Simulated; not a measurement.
# Relaxation around an O vacancy in Li₂TeO₃

An O vacancy in Li₂TeO₃, a crystal with space group C2/m: charge state +1, in a supercell of 47 atoms whose total spin moment was set to 1 μB. The atoms were relaxed with PBEsol.

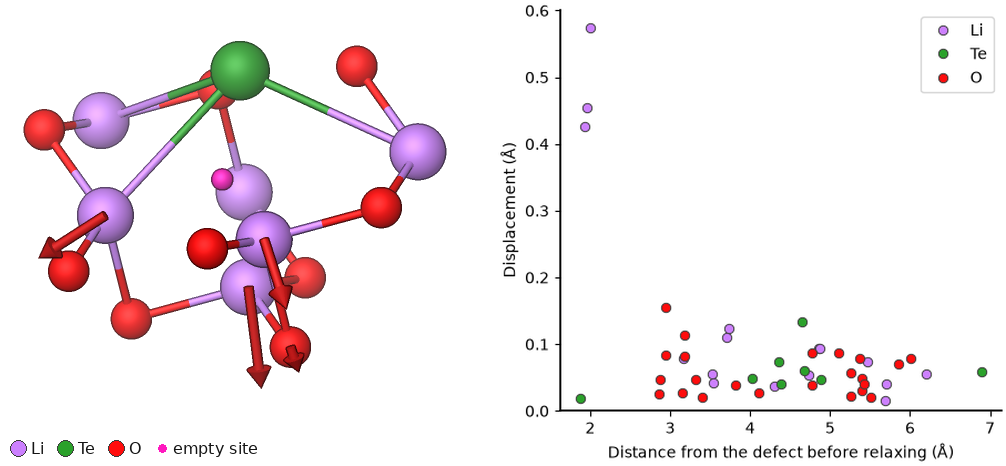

Left: the surroundings of the defect before relaxing, with arrows 3 times as long as the displacements. Right: how far each atom moves.

The nearest neighbours of the empty site are one Te and three Li. Their distance from it grows from 1.94 to 2.28 Å on average. The largest displacement is 0.57 Å; beyond 5.1 Å, half the shortest distance between a defect and its periodic image, no atom moves by more than 0.08 Å.

Measured cost: 56 s on 4 threads of Intel Xeon 6975P-C (Granite Rapids), shared host (relaxation of atoms, PBEsol, spin-polarised, Li16Te8O23, 47 atoms, charge +1, k-mesh 1×1×1, cutoff 420 eV).
